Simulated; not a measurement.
# Relaxation around Mg on the V site in LiMgVO₄

Mg on the V site in LiMgVO₄, a crystal with space group Cmcm: charge state −2, in a supercell of 56 atoms whose total spin moment was set to 1 μB. The atoms were relaxed with PBEsol.

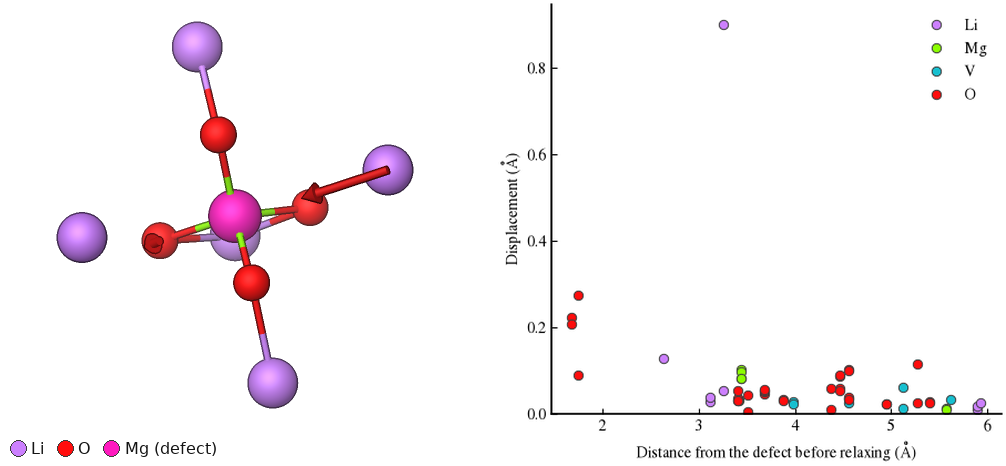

Left: the surroundings of the defect before relaxing, with arrows 2 times as long as the displacements. Right: how far each other atom moves.

The nearest neighbours of the Mg atom are four O. Their distance from it grows from 1.71 to 1.91 Å on average. Mg itself leaves the site's centre by 0.16 Å. The largest displacement of another atom is 0.90 Å; beyond 4.2 Å, half the shortest distance between a defect and its periodic image, no atom moves by more than 0.12 Å.

Measured cost: 5.2 min on 4 threads of Arm Neoverse V1, shared host (relaxation of atoms, PBEsol, spin-polarised, Li8Mg9V7O32, 56 atoms, charge -2, k-mesh 1×1×1, cutoff 420 eV).
